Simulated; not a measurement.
Single-point calculation of Rh

System: Rh (slab, 12 atoms in the cell).
Method: DFT PBE, scalar-relativistic, plane waves, PAW, PAW set soft_1, no spin polarisation.

The structure derives from an entry of the Crystallography Open Database.

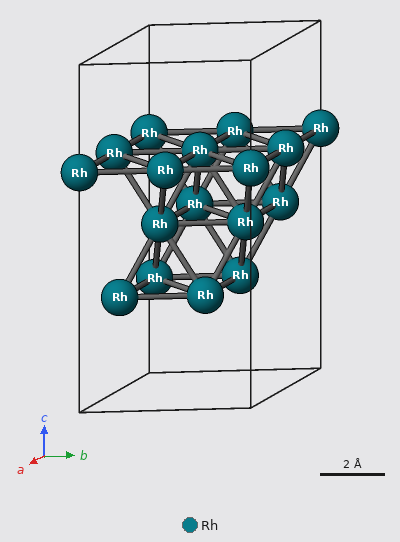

*The input geometry (ball-and-stick view of the cell of the calculation, with the vacuum cut short, seen slightly off an axis).*

## Input file
```yaml
crystal:
  lattice:
    - [5.4165863251, 0.0, 0.0]
    - [-2.7082931626, 4.6909013593, 0.0]
    - [0.0, 0.0, 22.296611923]
  atoms:
    - { symbol: Rh, position: [0.3333333333, 0.1666666667, 0.1793994538] }
    - { symbol: Rh, position: [0.3333333333, 0.6666666667, 0.1793994538] }
    - { symbol: Rh, position: [0.8333333333, 0.1666666667, 0.1793994538] }
    - { symbol: Rh, position: [0.8333333333, 0.6666666667, 0.1793994538] }
    - { symbol: Rh, position: [0.1666666667, 0.3333333333, 0.2757769167] }
    - { symbol: Rh, position: [0.1666666667, 0.8333333333, 0.2757769167] }
    - { symbol: Rh, position: [0.6666666667, 0.3333333333, 0.2757769167] }
    - { symbol: Rh, position: [0.6666666667, 0.8333333333, 0.2757769167] }
    - { symbol: Rh, position: [0.0, 0.0, 0.3721019118] }
    - { symbol: Rh, position: [0.0, 0.5, 0.3721019118] }
    - { symbol: Rh, position: [0.5, 0.0, 0.3721019118] }
    - { symbol: Rh, position: [0.5, 0.5, 0.3721019118] }
basis:
  ecutwfc: 420
kpoints:
  mp_grid: { grid: [6, 6, 1] }
hamiltonian:
  xc: pbe
  pseudopotentials: { kind: paw, paw: { folder: soft_1 } }
scf:
  occupations: { method: gaussian, width: 0.1 }
output:
  forces: true
  eigenvalues: true
efield:
  axis: 3
  dipole_correction: true
  ramp_width: 0.04
```

Run on 4 threads of Arm Neoverse N1, 98 GiB of memory available, shared host.

Command:
```bash
dft run input.yaml --threads 4 --pin off --max-ram 12288MiB --backend cpu --events-out ev --progress --plain --runs-dir out
```

## Output
```
Engine: dft, aarch64-unknown-linux-gnu
Pseudopotentials: kind: paw
Pseudopotential: Rh, paw, valence charge 17, recommended cutoff 420 eV (normal), [file]
Functional definition: PBE
  parameter kappa = 0.804
  parameter beta = 0.06672455060314922
  exchange = pbe_x(kappa = kappa, mu = beta*pi^2/3)
  correlation = pbe_c(beta = beta)
Crystal: 12 atoms, lattice volume = 566.527 Å³
Basis set: ecut = 420 eV, 11049 PW (Γ), exchange–correlation on 80×80×300 points (8 copies of the dense FFT grid, shifted against one another)
Bands: 123, of which v1, the nominal top of the filled ones, is band 102 counted from 1 (101 counted from 0)
Symmetry: 24 space group operations
Space group: P3m1 (ITA 156), of the structure as read, at distance tolerance 8.3e-5 Å
k-points: 7 of 36 (time reversal used)
Non-local potential: Rh, projectors of the file, l = 0: 3, l = 1: 2, l = 2: 2, l = 3: 1
PAW form: soft (Blöchl's): semilocal exchange-correlation on the pseudo side does not see the compensation charge
PAW one-centre angular grid: Rh, 590 points (default); XC on 64 Gauss nodes
Initial density: superposition of atomic densities (neutral atoms: chi_scale 0, normalization atom)
Initial wavefunctions: pseudopotential atomic-orbital guess
Functional: x = pbe(κ = 0.804, μ = 0.2195149727645171), c = pbe(β = 0.06672455060314922)
SCF iter   1: F=—  HF=-76834.053726 eV  |F-HF|=—  |Δ(HF+E_count)|=         —  Δρ=5.44e-2  dr2=1.84e1  ethr=3.10e-3  p=0.000 e·Å  D=1.07e-6 V/Å  ΔV_dip=-0.00 eV  dr2_dipole=5.06e-6  V_vac-E_F(+/−)=5.72/5.72 eV  ⟨swp⟩=8.6  Hψ=3820  notcnv=0  defer=3
efield: sawtooth ramp at fractional position 0.7558 (placed from the atoms, in the widest stretch of the axis that holds none; the zero of the levels goes with the place), width 0.0400; the density the first Hamiltonian is built on has a dipole p = 0.000 e·Å; the dipole correction subtracts the counter field D = 1.07e-6 V/Å, which shifts the + side's vacuum level by -0.00 eV against the − side's; the planar-averaged density in the ramp window peaks in size at 2.8e-5 e/Å³
preconditioner: auto → LDOS  [metal: Δε(μ)=0.079 eV  Ē_g=5.404 eV  σ=0.100 eV  W_gap=0.42  n_scr=94 (ndim 8)  ℏωp=16.2 eV  f_vac=0.637  D(μ)=18.18/eV (n_scr^D=136)  β→1.0]
SCF iter   2: F=—  HF=-76837.859698 eV  |F-HF|=—  |Δ(HF+E_count)|=    3.81e0  Δρ=6.77e-2  dr2=3.16e1  ethr=3.10e-3  p=-0.001 e·Å  D=-4.56e-4 V/Å  ΔV_dip=0.01 eV  dr2_dipole=1.81e-3  V_vac-E_F(+/−)=5.20/5.19 eV  ⟨swp⟩=3.9  Hψ=2272  notcnv=0  defer=66
SCF iter   3: F=—  HF=-76829.120663 eV  |F-HF|=—  |Δ(HF+E_count)|=    8.74e0  Δρ=1.36e-2  dr2=1.09e0  ethr=3.10e-3  p=-0.001 e·Å  D=-2.40e-4 V/Å  ΔV_dip=0.01 eV  dr2_dipole=1.51e-4  V_vac-E_F(+/−)=5.33/5.32 eV  ⟨swp⟩=2.6  Hψ=1875  notcnv=0  defer=55
SCF iter   4: F=—  HF=-76828.819530 eV  |F-HF|=—  |Δ(HF+E_count)|=   3.01e-1  Δρ=2.43e-3  dr2=3.63e-2  ethr=5.32e-4  p=0.000 e·Å  D=8.03e-5 V/Å  ΔV_dip=-0.00 eV  dr2_dipole=9.22e-6  V_vac-E_F(+/−)=5.20/5.20 eV  ⟨swp⟩=3.0  Hψ=2157  notcnv=0  defer=61
SCF iter   5: F=—  HF=-76828.816303 eV  |F-HF|=—  |Δ(HF+E_count)|=   3.23e-3  Δρ=6.94e-4  dr2=4.94e-3  ethr=1.78e-5  p=-0.000 e·Å  D=-4.02e-5 V/Å  ΔV_dip=0.00 eV  dr2_dipole=2.73e-5  V_vac-E_F(+/−)=5.17/5.17 eV  ⟨swp⟩=2.0  Hψ=1173  notcnv=0  defer=61
SCF iter   6: F=—  HF=-76828.816932 eV  |F-HF|=—  |Δ(HF+E_count)|=   6.29e-4  Δρ=3.23e-4  dr2=1.83e-3  ethr=2.42e-6  p=0.000 e·Å  D=1.11e-4 V/Å  ΔV_dip=-0.00 eV  dr2_dipole=3.19e-5  V_vac-E_F(+/−)=5.12/5.12 eV  ⟨swp⟩=3.4  Hψ=1650  notcnv=0  defer=61
SCF iter   7: F=—  HF=-76828.816913 eV  |F-HF|=—  |Δ(HF+E_count)|=   1.91e-5  Δρ=2.53e-4  dr2=5.03e-4  ethr=8.97e-7  p=-0.000 e·Å  D=-4.27e-5 V/Å  ΔV_dip=0.00 eV  dr2_dipole=1.12e-5  V_vac-E_F(+/−)=5.10/5.10 eV  ⟨swp⟩=2.0  Hψ=1174  notcnv=0  defer=61
SCF iter   8: F=—  HF=-76828.816856 eV  |F-HF|=—  |Δ(HF+E_count)|=   5.68e-5  Δρ=5.95e-5  dr2=1.93e-5  ethr=2.47e-7  p=-0.000 e·Å  D=-1.10e-6 V/Å  ΔV_dip=0.00 eV  dr2_dipole=1.29e-8  V_vac-E_F(+/−)=5.10/5.10 eV  ⟨swp⟩=2.0  Hψ=1176  notcnv=0  defer=61
SCF iter   9: F=—  HF=-76828.817333 eV  |F-HF|=—  |Δ(HF+E_count)|=   4.78e-4  Δρ=1.50e-5  dr2=2.68e-6  ethr=9.48e-9  p=-0.000 e·Å  D=-5.47e-6 V/Å  ΔV_dip=0.00 eV  dr2_dipole=7.80e-9  V_vac-E_F(+/−)=5.09/5.09 eV  ⟨swp⟩=2.9  Hψ=1867  notcnv=0  defer=61
SCF iter  10: F=—  HF=-76828.817335 eV  |F-HF|=—  |Δ(HF+E_count)|=   1.51e-6  Δρ=5.72e-6  dr2=2.42e-7  ethr=1.32e-9  p=-0.000 e·Å  D=-3.68e-6 V/Å  ΔV_dip=0.00 eV  dr2_dipole=9.57e-9  V_vac-E_F(+/−)=5.09/5.09 eV  ⟨swp⟩=2.1  Hψ=963  notcnv=0  defer=61
SCF iter  11: F=-76828.817335 eV  HF=-76828.817335 eV  |F-HF|=8.05e-9  |Δ(HF+E_count)|=   3.17e-7  Δρ=2.11e-6  dr2=4.73e-8  ethr=4.90e-11  p=-0.000 e·Å  D=-2.62e-6 V/Å  ΔV_dip=0.00 eV  dr2_dipole=5.44e-12  V_vac-E_F(+/−)=5.09/5.09 eV  ⟨swp⟩=14.3  Hψ=3958  notcnv=0
SCF 1 converged in 11 iterations: F = -76828.817335 eV  dr2 = 4.73e-8
  greatest PAW one-centre occupation: 1.000 electrons in one spin orbital (limit 2), on the Rh atom at site 7 (counted from 0), in its partial waves of l = 0
```

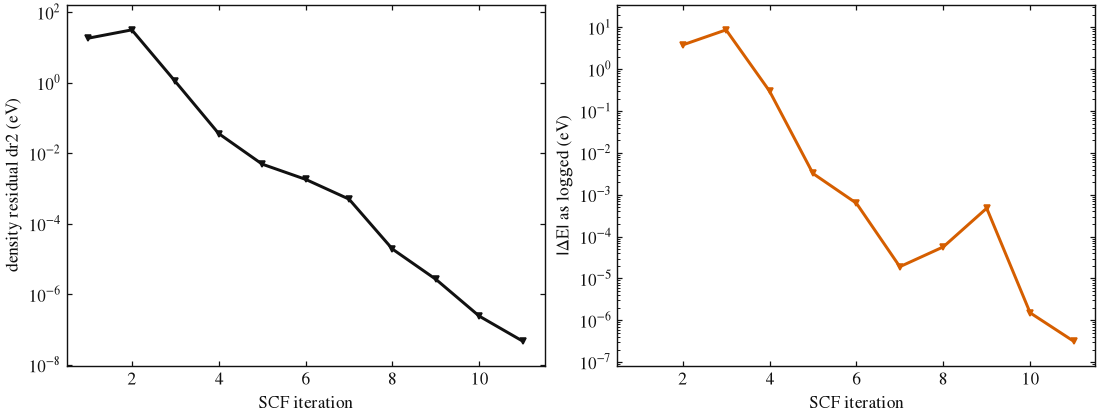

*Convergence of the self-consistent field: density residual dr2 and size of the energy change against the SCF iteration.*

The residual falls almost steadily, with no more than small rises.

```
SCF converged after 11 iterations
Free energy (F): -76828.817335 eV
Harris-Foulkes:  -76828.817335 eV  (|F-HF|=8.05e-9)
Internal energy: -76828.712192 eV  (E = F + TS)
E sigma→0 (E₀):  -76828.764764 eV
Entropy (-TS):   -0.105143 eV (-8.762 meV/atom)
Fermi energy:    2.944452 eV
Dipole field:    D = -0.000001 V/Å  (p = -0.000002 e·Å, saw-weighted, corrected)
Work function:   Φ+ = 5.0913 eV   Φ− = 5.0913 eV
Levels:          The Fermi level and band energies are counted from a zero that moves with the ramp; work functions are not
--- Per-component energies (eV) ---
  E_band       = -4927.262888
  E_kinetic    = 6431.021677
  E_local      = -304614.354736  (includes V_loc(G=0)·N_el)
  E_nonlocal   = 3588.241858
  E_hartree    = 148079.908382
  E_xc         = -2409.460445
  E_vxc        = -3021.935823  (∫ρ·V_xc dr)
  E_paw        = -43242.094930  (= ΣΔE_a)
  E_vpaw       = -3470.035050  (= ΣTr[D̂ρ^β])
  E_aug_tail   = 0.000677  (compensation charges beyond the density's cutoff)
  E_efield     = 0.000000  (sawtooth field / dipole correction)
  E_vefield    = 0.000000  (∫n·V_field dr)
  E_ewald      = 115338.025325
  E_smearing   = -0.105143  (= −TS)
  E_closure    = -0.000000  (closes the sum)
  Σ components = -76828.817335   (vs F -76828.817335, Δ=0.00e0)
--- Forces (eV/Å), atoms counted from 1 ---
  atom   1  Rh    -0.00000000     0.00000000    -0.00870402
  atom   2  Rh    -0.00000000     0.00000000    -0.00870402
  atom   3  Rh     0.00000000     0.00000000    -0.00870402
  atom   4  Rh    -0.00000000    -0.00000000    -0.00870402
  atom   5  Rh     0.00000000     0.00000000    -0.00871791
  atom   6  Rh     0.00000000     0.00000000    -0.00871791
  atom   7  Rh     0.00000000     0.00000000    -0.00871791
  atom   8  Rh     0.00000000     0.00000000    -0.00871791
  atom   9  Rh     0.00000000     0.00000000     0.01742706
  atom  10  Rh     0.00000000     0.00000000     0.01742706
  atom  11  Rh     0.00000000    -0.00000000     0.01742706
  atom  12  Rh     0.00000000    -0.00000000     0.01742706
  max |Σ_I F_I| component: 2.05e-5 eV/Å
--- Band table (eV; the first three rows and the last of 7) ---
  k-point 0: bands = ["-76.0041", "-75.9321", "-75.9321", "-75.9321", "-75.4724", "-75.4680", "-75.4041", "-75.4041", "-75.4041", "-75.4026", "-75.4026", "-75.4026", "-44.1246", "-44.1246", "-44.1246", "-44.0291", "-43.9389", "-43.9389", "-43.9389", "-43.7095", "-43.7095", "-43.7095", "-43.6191", "-43.6191", "-43.6191", "-43.5778", "-43.5778", "-43.5351", "-43.5351", "-43.5351", "-43.2955", "-43.2265", "-43.2265", "-43.2265", "-43.2241", "-43.2241", "-43.2241", "-43.2158", "-43.2158", "-43.2158", "-43.1808", "-43.1800", "-43.1800", "-43.1800", "-43.1010", "-43.1010", "-43.0967", "-43.0967", "-4.1772", "-2.8847", "-2.8847", "-2.8847", "-2.8223", "-2.6240", "-2.5774", "-2.5774", "-2.5774", "-2.3152", "-2.3152", "-2.3152", "-1.8688", "-1.8688", "-1.8688", "-0.7463", "-0.7463", "-0.7463", "-0.1654", "-0.1654", "-0.1654", "-0.0828", "-0.0828", "0.0588", "0.2424", "0.2424", "0.2424", "0.2796", "0.2796", "0.4510", "0.6304", "0.6304", "1.1681", "1.1681", "1.1681", "1.9310", "1.9310", "1.9310", "1.9845", "1.9845", "2.1595", "2.1595", "2.1595", "2.5748", "2.5748", "2.6742", "3.2066", "3.2066", "3.2066", "3.2157", "3.2157", "3.2157", "3.3651", "3.3651", "3.4733", "3.4733", "3.4733", "3.9012", "3.9012", "3.9012", "3.9683", "3.9683", "3.9683", "4.1080", "4.9420", "4.9420", "4.9420", "6.8373", "6.8373", "6.8373", "6.9815", "6.9815", "6.9815", "7.7797", "8.0549"]
  k-point 1: bands = ["-75.9993", "-75.9369", "-75.9321", "-75.9321", "-75.4679", "-75.4636", "-75.4087", "-75.4071", "-75.4041", "-75.4041", "-75.4026", "-75.4026", "-44.1050", "-44.1050", "-44.0900", "-44.0205", "-43.9387", "-43.9339", "-43.9339", "-43.7327", "-43.7327", "-43.7008", "-43.6188", "-43.5988", "-43.5988", "-43.5867", "-43.5850", "-43.5236", "-43.5236", "-43.5148", "-43.2852", "-43.2449", "-43.2449", "-43.2380", "-43.2380", "-43.2225", "-43.2182", "-43.2182", "-43.2181", "-43.2079", "-43.1861", "-43.1833", "-43.1814", "-43.1814", "-43.1329", "-43.1298", "-43.1095", "-43.1048", "-3.9423", "-2.7845", "-2.6975", "-2.6975", "-2.6266", "-2.4687", "-2.4432", "-2.4432", "-2.3945", "-2.2419", "-2.1877", "-2.1877", "-1.7608", "-1.6577", "-1.6577", "-0.7509", "-0.7509", "-0.6656", "-0.2991", "-0.0946", "-0.0819", "-0.0819", "-0.0475", "0.0470", "0.0814", "0.1273", "0.1273", "0.2955", "0.3931", "0.5773", "0.6130", "0.8056", "0.9775", "1.0232", "1.0232", "1.7184", "1.7184", "1.7352", "1.9112", "1.9303", "1.9498", "2.0263", "2.0263", "2.0688", "2.5900", "2.5996", "2.8150", "2.8150", "2.9365", "3.0213", "3.0213", "3.0688", "3.1944", "3.1944", "3.3222", "3.3757", "3.3940", "3.3940", "3.5414", "3.6541", "3.6988", "3.6988", "3.7389", "3.9430", "5.1147", "5.1256", "5.5400", "5.5400", "6.6030", "6.6030", "7.5311", "7.9518", "7.9518", "7.9692", "8.2749"]
  k-point 2: bands = ["-75.9862", "-75.9502", "-75.9321", "-75.9321", "-75.4554", "-75.4518", "-75.4211", "-75.4192", "-75.4041", "-75.4041", "-75.4026", "-75.4026", "-44.0568", "-44.0568", "-43.9974", "-43.9948", "-43.9461", "-43.9241", "-43.9241", "-43.7865", "-43.7865", "-43.7245", "-43.6769", "-43.6110", "-43.5519", "-43.5519", "-43.4919", "-43.4919", "-43.4914", "-43.4497", "-43.2890", "-43.2890", "-43.2863", "-43.2863", "-43.2650", "-43.2369", "-43.2269", "-43.2237", "-43.2083", "-43.2083", "-43.1953", "-43.1880", "-43.1870", "-43.1870", "-43.1863", "-43.1728", "-43.1326", "-43.1267", "-3.3218", "-2.5688", "-2.2656", "-2.2656", "-2.2213", "-2.1786", "-2.0410", "-2.0410", "-2.0079", "-1.8711", "-1.8711", "-1.8363", "-1.4664", "-1.1518", "-1.1518", "-0.7732", "-0.7716", "-0.7716", "-0.4969", "-0.4951", "-0.2073", "-0.2073", "-0.0052", "0.0024", "0.1942", "0.1942", "0.4342", "0.4691", "0.4813", "0.5804", "0.5804", "0.5842", "0.6335", "0.6818", "1.2404", "1.3037", "1.3037", "1.3065", "1.4220", "1.6008", "1.6008", "1.6214", "1.7234", "1.7234", "1.8186", "1.8739", "1.9202", "2.4109", "2.4109", "2.4841", "2.5450", "2.5835", "2.5862", "2.7318", "2.7318", "2.8819", "3.0103", "3.2460", "3.2460", "3.4045", "3.4987", "3.6338", "3.6338", "3.6673", "4.5153", "6.0122", "6.0122", "6.5085", "6.6170", "6.8920", "6.8920", "8.5304", "8.7973", "8.7973", "8.9325"]
  k-point 6: bands = ["-75.9592", "-75.9592", "-75.9592", "-75.9230", "-75.4297", "-75.4297", "-75.4297", "-75.4274", "-75.4274", "-75.4274", "-75.3957", "-75.3943", "-43.9649", "-43.9648", "-43.9545", "-43.9545", "-43.9545", "-43.9031", "-43.9018", "-43.9018", "-43.9018", "-43.6915", "-43.6915", "-43.6915", "-43.4658", "-43.4571", "-43.4560", "-43.4029", "-43.4029", "-43.4029", "-43.4000", "-43.3739", "-43.3739", "-43.3739", "-43.2291", "-43.2291", "-43.2291", "-43.2093", "-43.2093", "-43.2093", "-43.1997", "-43.1997", "-43.1997", "-43.1952", "-43.1935", "-43.1790", "-43.1790", "-43.1790", "-2.1873", "-2.1873", "-2.1873", "-1.6837", "-1.6812", "-1.6426", "-1.6426", "-1.6426", "-1.5187", "-1.4225", "-1.4225", "-1.4225", "-1.3789", "-1.3789", "-1.3789", "-0.9190", "-0.9178", "-0.3714", "-0.3714", "-0.3714", "-0.2857", "-0.2857", "-0.2857", "-0.1450", "-0.1450", "-0.1450", "0.0720", "0.0720", "0.0720", "0.1548", "0.5529", "0.5562", "0.5574", "0.5680", "0.8338", "0.8338", "0.8338", "0.8578", "0.8578", "0.8578", "1.4311", "1.4311", "1.4311", "1.8981", "1.8995", "1.9344", "1.9344", "1.9344", "2.1822", "2.1822", "2.1822", "2.8398", "2.8398", "2.8398", "2.9409", "2.9410", "3.1234", "3.1234", "3.1234", "3.2293", "3.2384", "3.2384", "3.2384", "3.6543", "3.6543", "3.6543", "6.1985", "6.1985", "6.1985", "8.6293", "8.6293", "8.6293", "9.9942", "9.9942", "9.9942"]
```

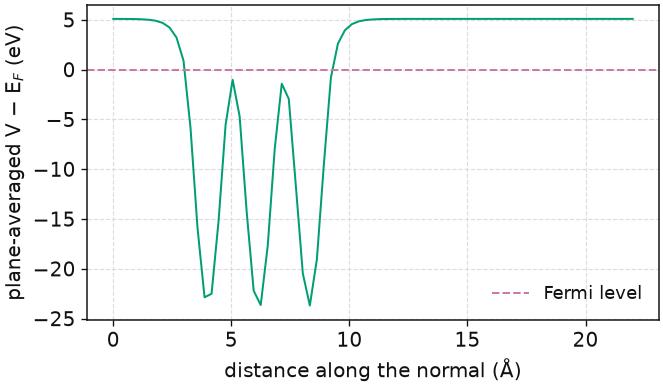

*Plane average of the electrostatic potential energy of an electron across the cell, from the Fermi level.*

The vacuum level lies 5.09 eV above the Fermi level.

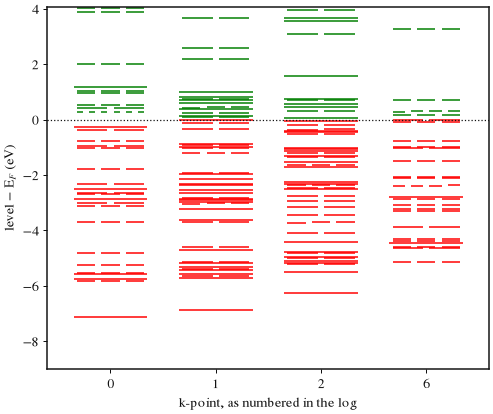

*Kohn–Sham levels near the Fermi level (dotted) at the few k-points that the log prints; levels within 0.02 eV of each other stand side by side.*

The system is metallic on the full mesh.

## Results in brief

| quantity | value |
| --- | --- |
| outcome | converged |
| electrons treated | 204 |
| free energy | −76828.8173 eV |
| work function, top face | 5.09 eV |
| work function, bottom face | 5.09 eV |
| Fermi energy | 2.944 eV |
| gap on the k-point mesh | none (metallic) |
| work function (upper face) | 5.09 eV |
| largest force (length of the vector) | 0.017 eV/Å |
| wall time | 23 s (CPU time 87 s) |
| peak memory | 1.5 GiB |
